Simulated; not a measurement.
# MnSe: single-point calculation (part 1 of 2)

The run: single-point calculation of MnSe (4 atoms in the cell). Method and program: DFT, LDA+U, PAW with the program's default frozen-core files, scalar-relativistic, Ueff = 3 eV on Mn d, spin-polarised.

The structure derives from a Materials Project entry. It belongs to a series of runs on one base structure; here: U = 3 eV on Mn d, PAW files. Figures and captions count atoms from 1; the log counts them from 0 in places.

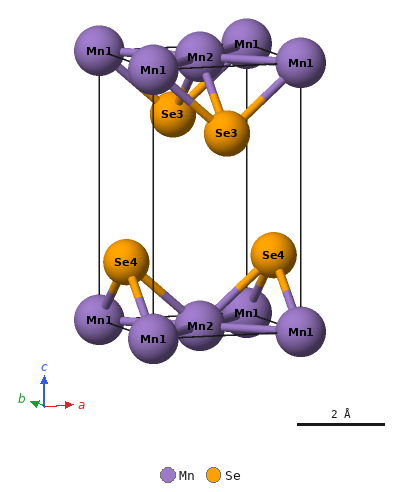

Fig. 1: The structure (ball-and-stick view of the cell of the calculation, seen slightly off an axis; atoms are numbered from 1 in the order of the input). Near neighbours in the crystal (not all of them lie inside the picture): Mn has 4 Mn at 2.55 Å and 4 Se at 2.39 Å; Se has 4 Mn at 2.39 Å.

Input
```yaml
crystal:
  lattice:
    - [3.613289, 0.0, 0.0]
    - [0.0, 3.613289, 0.0]
    - [0.0, 0.0, 6.246356]
  atoms:
    - { symbol: Mn, position: [0.0, 0.0, 0.0], spin: 4.0 }
    - { symbol: Mn, position: [0.5, 0.5, 0.0], spin: 4.0 }
    - { symbol: Se, position: [0.5, 0.0, 0.750317] }
    - { symbol: Se, position: [0.0, 0.5, 0.249683] }
magnetization:
  spin_polarized: true
kpoints:
  mp_grid: { grid: [8, 8, 5] }
scf:
  occupations: { method: fermi_dirac, width: 0.05 }
hamiltonian:
  xc: lda
  pseudopotentials: { kind: paw }
  hubbard: { sites: [{ species: Mn, l: d, u_eff: 3 }] }
output:
  forces: true
  stress: true
  eigenvalues: true
  hubbard: { sites: [{ species: Mn, l: d }] }
  populations: true
  write_density: true
  write_potential: true
  elf: true
  volumetric_format: npy
```

Launched with:
```bash
dft run input.yaml --threads 2 --pin off --max-ram 6144MiB --backend cpu --events-out ev --progress --plain --runs-dir out
```

Output
```
Mn: projections on atomic orbitals take those of the free atom [Ne] 3s2 3p6 3d5 4s2, of charge +0.00 (hamiltonian.pseudopotentials.projection_atoms); the dataset's partial waves leave at most 9.0e-7 of an orbital's norm unspanned inside its sphere
Se: projections on atomic orbitals take those of the free atom [Ar] 3d10 4s2 4p4, of charge +0.00 (hamiltonian.pseudopotentials.projection_atoms); the dataset's partial waves leave at most 2.3e-6 of an orbital's norm unspanned inside its sphere
Engine: dft, x86_64-unknown-linux-gnu
Pseudopotentials: kind: paw
Pseudopotential: Mn, paw, valence charge 15, recommended cutoff 420 eV (normal), Mn.paw
Pseudopotential: Se, paw, valence charge 16, recommended cutoff 420 eV (normal), Se.paw
Functional definition: SPW92
  exchange = slater_x
  correlation = pw_c
Crystal: 4 atoms, lattice volume = 81.552 Å³
Basis set: ecut = 420 eV, 1573 PW (Γ)
Bands: 42, of which v1, the nominal top of the filled ones, is band 31 counted from 1 (30 counted from 0)
Symmetry: 16 space group operations
Space group: P4/nmm (ITA 129), of the structure as read, at distance tolerance 4.3e-5 Å
Magnetic group: BNS 129.411 (UNI 1071), of the structure as read, at distance tolerance 4.3e-5 Å
k-points: 45 of 320
Non-local potential: Mn, projectors of the file, l = 0: 3, l = 1: 2, l = 2: 3, l = 3: 1
Non-local potential: Se, projectors of the file, l = 0: 2, l = 1: 2, l = 2: 3, l = 3: 1
PAW form: soft (Blöchl's): semilocal exchange-correlation on the pseudo side does not see the compensation charge
PAW frozen core: Mn, regenerated for the run's functional, and the local potential with it (the file was generated under x = pbe(κ = 0.804, μ = 0.2195149727645171), c = pbe(β = 0.06672455060314922))
PAW frozen core: Se, regenerated for the run's functional, and the local potential with it (the file was generated under x = pbe(κ = 0.804, μ = 0.2195149727645171), c = pbe(β = 0.06672455060314922))
PAW one-centre angular grid: Mn, 590 points (default); XC on 64 Gauss nodes
PAW one-centre angular grid: Se, 590 points (default); XC on 64 Gauss nodes
Initial density: superposition of atomic densities (chi_scale 0.1, normalization cell, long waves kept (reshape's long-wave potential 0.25 eV rms))
Starting moments: Σ|m| = 8 μB on 2 of 4 sites
Initial wavefunctions: pseudopotential atomic-orbital guess
Functional: x = slater, c = lda
SCF iter   1: F=—  HF=-18463.746208 eV  |F-HF|=—  |Δ(HF+E_count)|=         —  Δρ=2.88e-1 (↑9.22e-2 ↓2.88e-1)  dr2=1.99e2  dr2_m=9.19e0  M=3.033 μB ∫|m|=3.975 μB  β_m=0.30  ethr=3.10e-3  ⟨swp⟩=6.7  Hψ=14999  notcnv=0  defer=7
preconditioner: auto → Kerker (q_TF=auto, 2.606 Å⁻¹)  [metal: Δε(μ)=0.018 eV  Ē_g=10.715 eV  σ=0.050 eV  W_gap=0.09  n_scr=20 (ndim 8)  ℏωp=21.0 eV  f_vac=0.131  D(μ)=4.56/eV (n_scr^D=46)]
spin=Collinear: Kerker preconditioning applied to the charge; magnetization (m = ρ↑ − ρ↓) channel mixes plain (no charge-response kernel on spin).
SCF iter   2: F=—  HF=-18448.861143 eV  |F-HF|=—  |Δ(HF+E_count)|=    1.49e1  Δρ=5.76e-2 (↑5.76e-2 ↓3.64e-2)  dr2=1.60e1  dr2_m=4.45e-1  M=5.687 μB ∫|m|=6.191 μB  β_m=0.30  ethr=3.10e-3  ⟨swp⟩=4.1  Hψ=9644  notcnv=0  defer=378
SCF iter   3: F=—  HF=-18447.186884 eV  |F-HF|=—  |Δ(HF+E_count)|=    1.67e0  Δρ=3.32e-2 (↑3.32e-2 ↓2.78e-2)  dr2=1.15e1  dr2_m=1.45e-1  M=5.818 μB ∫|m|=6.320 μB  β_m=1.00  ethr=3.10e-3  ⟨swp⟩=3.2  Hψ=6843  notcnv=0  defer=337
SCF iter   4: F=—  HF=-18445.276085 eV  |F-HF|=—  |Δ(HF+E_count)|=    1.91e0  Δρ=3.18e-2 (↑3.18e-2 ↓2.66e-2)  dr2=8.66e-1  dr2_m=5.24e-1  M=6.946 μB ∫|m|=7.270 μB  β_m=1.00  ethr=3.10e-3  ⟨swp⟩=4.2  Hψ=8644  notcnv=0  defer=333
SCF iter   5: F=—  HF=-18445.001246 eV  |F-HF|=—  |Δ(HF+E_count)|=   2.75e-1  Δρ=1.26e-2 (↑1.05e-2 ↓1.26e-2)  dr2=5.98e-1  dr2_m=7.85e-3  M=7.220 μB ∫|m|=7.514 μB  β_m=1.00  ethr=1.40e-3  ⟨swp⟩=3.1  Hψ=6554  notcnv=0  defer=303
SCF iter   6: F=—  HF=-18444.954468 eV  |F-HF|=—  |Δ(HF+E_count)|=   4.68e-2  Δρ=6.12e-3 (↑4.90e-3 ↓6.12e-3)  dr2=5.63e-2  dr2_m=2.94e-3  M=7.284 μB ∫|m|=7.599 μB  β_m=0.30  ethr=9.65e-4  ⟨swp⟩=2.8  Hψ=5518  notcnv=0  defer=301
Mixer restart at iter 6: flushing history
spin-set hold released at iteration 6 (site moments contracting): the magnetisation degrees of freedom join the quasi-Newton model from the next iteration; the mixer history was flushed
SCF iter   7: F=—  HF=-18445.005654 eV  |F-HF|=—  |Δ(HF+E_count)|=   5.12e-2  Δρ=6.93e-3 (↑6.93e-3 ↓4.64e-3)  dr2=4.77e-2  dr2_m=1.49e-2  M=7.374 μB ∫|m|=7.679 μB  β_m=0.65  ethr=9.09e-5  ⟨swp⟩=2.8  Hψ=7462  notcnv=0  defer=301
SCF iter   8: F=—  HF=-18445.090608 eV  |F-HF|=—  |Δ(HF+E_count)|=   8.50e-2  Δρ=6.02e-3 (↑6.02e-3 ↓4.82e-3)  dr2=1.72e-2  dr2_m=1.94e-2  M=7.552 μB ∫|m|=7.837 μB  β_m=0.82  ethr=7.69e-5  ⟨swp⟩=2.6  Hψ=6058  notcnv=0  defer=297
SCF iter   9: F=—  HF=-18445.115415 eV  |F-HF|=—  |Δ(HF+E_count)|=   2.48e-2  Δρ=2.12e-3 (↑2.12e-3 ↓1.44e-3)  dr2=2.63e-3  dr2_m=2.01e-3  M=7.718 μB ∫|m|=7.991 μB  β_m=0.91  ethr=2.77e-5  ⟨swp⟩=2.2  Hψ=6572  notcnv=0  defer=297
SCF iter  10: F=—  HF=-18445.116078 eV  |F-HF|=—  |Δ(HF+E_count)|=   6.63e-4  Δρ=9.17e-4 (↑4.89e-4 ↓9.17e-4)  dr2=1.85e-3  dr2_m=1.65e-4  M=7.762 μB ∫|m|=8.029 μB  β_m=0.79  ethr=4.24e-6  ⟨swp⟩=2.0  Hψ=6486  notcnv=0  defer=297
SCF iter  11: F=—  HF=-18445.115055 eV  |F-HF|=—  |Δ(HF+E_count)|=   1.02e-3  Δρ=2.17e-4 (↑1.81e-4 ↓2.17e-4)  dr2=1.97e-4  dr2_m=3.41e-6  M=7.762 μB ∫|m|=8.031 μB  β_m=0.89  ethr=2.99e-6  ⟨swp⟩=2.0  Hψ=5780  notcnv=0  defer=297
SCF iter  12: F=—  HF=-18445.115091 eV  |F-HF|=—  |Δ(HF+E_count)|=   3.55e-5  Δρ=1.35e-4 (↑5.70e-5 ↓1.35e-4)  dr2=7.67e-5  dr2_m=2.25e-6  M=7.765 μB ∫|m|=8.034 μB  β_m=0.95  ethr=3.17e-7  ⟨swp⟩=2.2  Hψ=4490  notcnv=0  defer=297
SCF iter  13: F=—  HF=-18445.115087 eV  |F-HF|=—  |Δ(HF+E_count)|=   3.96e-6  Δρ=5.95e-5 (↑3.28e-5 ↓5.95e-5)  dr2=1.06e-5  dr2_m=5.54e-7  M=7.764 μB ∫|m|=8.032 μB  β_m=0.97  ethr=1.24e-7  ⟨swp⟩=1.8  Hψ=4069  notcnv=0  defer=297
SCF iter  14: F=—  HF=-18445.115086 eV  |F-HF|=—  |Δ(HF+E_count)|=   6.70e-7  Δρ=2.49e-5 (↑1.36e-5 ↓2.49e-5)  dr2=2.55e-6  dr2_m=4.50e-8  M=7.766 μB ∫|m|=8.034 μB  β_m=0.99  ethr=1.72e-8  ⟨swp⟩=2.0  Hψ=4498  notcnv=0  defer=297
SCF iter  15: F=—  HF=-18445.115086 eV  |F-HF|=—  |Δ(HF+E_count)|=   3.00e-7  Δρ=7.55e-6 (↑5.45e-6 ↓7.55e-6)  dr2=2.42e-7  dr2_m=1.90e-9  M=7.766 μB ∫|m|=8.034 μB  β_m=0.99  ethr=4.12e-9  ⟨swp⟩=1.9  Hψ=3827  notcnv=0  defer=297
SCF iter  16: F=-18445.115086 eV  HF=-18445.115086 eV  |F-HF|=6.48e-10  |Δ(HF+E_count)|=   2.17e-8  Δρ=1.69e-6 (↑9.40e-7 ↓1.69e-6)  dr2=5.00e-9  dr2_m=5.06e-10  M=7.767 μB ∫|m|=8.034 μB  ethr=1.61e-10  ⟨swp⟩=15.1  Hψ=25418  notcnv=0
SCF 1 converged in 16 iterations: F = -18445.115086 eV  dr2 = 5.00e-9
  greatest PAW one-centre occupation: 1.004 electrons in one spin orbital (limit 2), on the Mn atom at site 1 (counted from 0), in its partial waves of l = 1
```

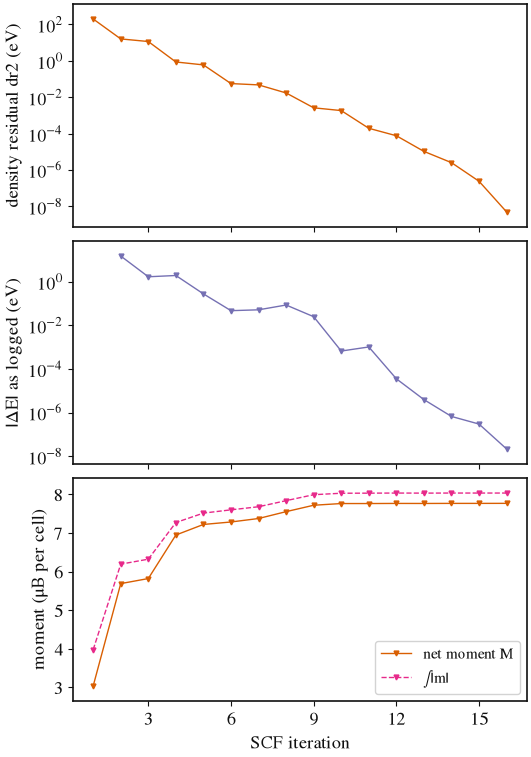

Fig. 2: Convergence of the self-consistent field: density residual dr2, size of the energy change and magnetic moment against the SCF iteration. The residual falls at every step. The net moment goes from 3.0 to 7.8 μB per cell.

```
WARN: an SCF from antiferromagnetic starting moments (-4.00, 4.00, 0.00, 0.00 Bohr magnetons, atom by atom) was not made, by what the run has read of turns of its moments that order reads lower: the deck asks for what bars it, or types moments that do (magnetization.spin_polarized, in the input reference, names some of the keys), or the run goes by scf.lower_state_search: light, the default, which as a rule tries one only behind a close that has lost an order of both signs, or on which an open d or half-filled 4f shell of a PAW file has lost a moment that was set nearer to Hund's than to what is left; or, under a Hubbard U, one that names an f shell that the input leaves bare beside given moments, or a larger moment for a shell of low spin that is given one. standard, with a start from the atoms, tries one behind each close (in a relaxation, ahead of its steps or at their end). To set out from that order, type those moments (crystal.atoms[].spin; where shells were raised to Hund's moment, beside crystal.symmetry.detect: false) under scf.lower_state_search: light. The bands of the close that named these starting moments, or of the one ahead of a search that led to it (under cold or Methfessel-Paxton smearing those of the Gaussian ahead of it) read a cost of -1364.59 meV for the turn to them, carried on from a small turn (-1364.59 by the pairs of d shells alone)
SCF converged after 16 iterations
Magnetization: 7.7666 μB (34.8833 up, 27.1167 down)
Absolute magnetization: 8.0343 μB (∫|ρ↑−ρ↓|, with the PAW one-centre terms)
Spin contamination: 0.2236 ħ² per cell (⟨S²⟩ above its minimum at these occupations)
Per-site moments (μB) at R_I (Å): [(3.4888938770191125, 0.984514389169743), (3.488893877019112, 0.984514389169743), (-0.027520592662831467, 0.9845143891697432), (-0.027520592662830766, 0.984514389169743)]
Free energy (F): -18445.115086 eV
Harris-Foulkes:  -18445.115086 eV  (|F-HF|=6.48e-10)
Internal energy: -18445.092930 eV  (E = F + TS)
E sigma→0 (E₀):  -18445.104008 eV
Entropy (-TS):   -0.022156 eV (-5.539 meV/atom)
Fermi energy:    9.829469 eV
--- Per-component energies (eV) ---
  E_band       = -1367.076998
  E_kinetic    = 854.987606
  E_local      = -11551.258502  (includes V_loc(G=0)·N_el)
  E_nonlocal   = -670.081704
  E_hartree    = 5341.531969
  E_xc         = -434.459388
  E_vxc        = -489.545374  (∫ρ·V_xc dr)
  E_hubbard    = 2.744895  (on-site DFT+U / exact-exchange correction)
  E_vhub       = -11.659560  (the Hubbard potential's part of the band-sum identity)
  E_paw        = -6147.491914  (= ΣΔE_a)
  E_vpaw       = -182.583494  (= ΣTr[D̂ρ^β])
  E_aug_tail   = -0.001175  (compensation charges beyond the density's cutoff)
  E_ewald      = -5846.267349
  E_core_change = 5.202631  (= ΣΔE_core)
  E_smearing   = -0.022156  (= −TS)
  E_closure    = 0.000000  (closes the sum)
  Σ components = -18445.115086   (vs F -18445.115086, Δ=0.00e0)
--- Forces (eV/Å), atoms counted from 1 ---
  atom   1  Mn    -0.00000000     0.00000000     0.00000000
  atom   2  Mn     0.00000000     0.00000000    -0.00000000
  atom   3  Se    -0.00000000     0.00000000    -1.50550882
  atom   4  Se     0.00000000     0.00000000     1.50550882
  max |Σ_I F_I| component: 0.00e0 eV/Å
--- Stress (GPa, compression-positive) ---
       17.927296       0.000000      -0.000000
        0.000000      17.927296      -0.000000
       -0.000000      -0.000000       7.089960
  P = ⅓ Tr σ = 14.3149 GPa (143.149 kbar)
--- Band table (eV; the first three rows and the last of 90) ---
  k-point 0 ↑: bands = ["-70.3637", "-70.2896", "-39.7813", "-39.7190", "-39.4915", "-39.4915", "-39.2098", "-39.2098", "-38.1973", "-38.1887", "-38.1864", "-38.1864", "-38.1861", "-38.1859", "-38.1835", "-38.1834", "-38.1822", "-38.1822", "-4.8469", "-3.9433", "2.7568", "3.3029", "4.1022", "4.1022", "4.4709", "6.0957", "6.0957", "6.3424", "6.4749", "7.5195", "8.3518", "8.3518", "8.7445", "9.4062", "11.1034", "11.1034", "11.9314", "14.4512", "15.9923", "16.2874", "16.8034", "16.8034"]
  k-point 1 ↑: bands = ["-70.3637", "-70.2896", "-39.7813", "-39.7190", "-39.4915", "-39.4915", "-39.2098", "-39.2098", "-38.1973", "-38.1887", "-38.1865", "-38.1865", "-38.1861", "-38.1859", "-38.1834", "-38.1834", "-38.1821", "-38.1821", "-4.8007", "-4.0072", "2.8152", "3.2695", "4.0920", "4.0920", "4.4709", "6.1100", "6.1100", "6.3463", "6.6363", "7.5195", "8.3987", "8.3987", "8.7445", "8.9498", "10.9828", "10.9828", "12.4601", "14.4148", "15.8012", "16.4276", "17.0511", "17.0511"]
  k-point 2 ↑: bands = ["-70.3637", "-70.2896", "-39.7813", "-39.7190", "-39.4915", "-39.4915", "-39.2098", "-39.2098", "-38.1973", "-38.1888", "-38.1866", "-38.1866", "-38.1861", "-38.1859", "-38.1834", "-38.1834", "-38.1821", "-38.1821", "-4.7063", "-4.1300", "2.9367", "3.1870", "4.0759", "4.0759", "4.4710", "6.1325", "6.1325", "6.3526", "7.0360", "7.5194", "8.2173", "8.4828", "8.4828", "8.7445", "10.7867", "10.7867", "13.2801", "14.3191", "15.6068", "16.5420", "17.5135", "17.5135"]
  k-point 44 ↓: bands = ["-66.5400", "-66.5400", "-38.2097", "-38.2097", "-38.2029", "-38.2029", "-38.1993", "-38.1993", "-38.1937", "-38.1937", "-38.1813", "-38.1813", "-35.9473", "-35.9473", "-35.9128", "-35.9128", "-35.5523", "-35.5523", "-3.2639", "-3.2639", "4.6403", "4.6403", "6.0211", "6.0211", "6.7970", "6.7970", "9.5808", "9.5808", "9.6860", "9.6860", "12.2797", "12.2797", "12.6404", "12.6404", "13.8603", "13.8603", "16.2404", "16.2404", "17.1414", "17.1414", "17.7453", "17.7453"]
Occupation matrices written to [file]
--- Löwdin populations: 4 sites ---
  site symbol       q [e]    m [muB]
     0     Mn     14.3218     3.8230
     1     Mn     14.3218     3.8230
     2     Se     16.4465     0.0295
     3     Se     16.4465     0.0295
  spilling = 0.007475 (of n_electrons = 62.000000)
--- Occupation matrices: 2 shells (run DFT+U table (all-electron-ortho-atomic); ε = 1.97e-3) ---
  Mn0 d_3D: site group D2d (-42m)
  Mn0 d_3D up     Tr n = 4.7557  λ = 0.925 0.925 0.953 0.972 0.980  [2× xz 0.50 E(1.00) | xy 1.00 B1(1.00) | z2 1.00 A1(1.00) | x2-y2 1.00 B2(1.00)]
  Mn0 d_3D dn     Tr n = 0.9608  λ = 0.080 0.104 0.161 0.161 0.454  [z2 1.00 A1(1.00) | x2-y2 1.00 B2(1.00) | 2× xz 0.50 E(1.00) | xy 1.00 B1(1.00)]
  Mn1 d_3D: site group D2d (-42m)
  Mn1 d_3D up     Tr n = 4.7557  λ = 0.925 0.925 0.953 0.972 0.980  [2× xz 0.50 E(1.00) | xy 1.00 B1(1.00) | z2 1.00 A1(1.00) | x2-y2 1.00 B2(1.00)]
  Mn1 d_3D dn     Tr n = 0.9608  λ = 0.080 0.104 0.161 0.161 0.454  [z2 1.00 A1(1.00) | x2-y2 1.00 B2(1.00) | 2× xz 0.50 E(1.00) | xy 1.00 B1(1.00)]
  Tr n, λ and their labels are of the run-group-symmetrised matrices; stabiliser: 16 of 32 elements of G0×{1,Θ} (closed), max defect 2.5e-15 at τ = 4.2e-4
```

Time and hardware: the run behind this (4 atoms in its input) needed 9.3 s of wall time on 2 threads of Intel Xeon 6975P-C (Granite Rapids), with a peak memory of 0.65 GiB. The host was shared, so the time is rough. The program was a development build.
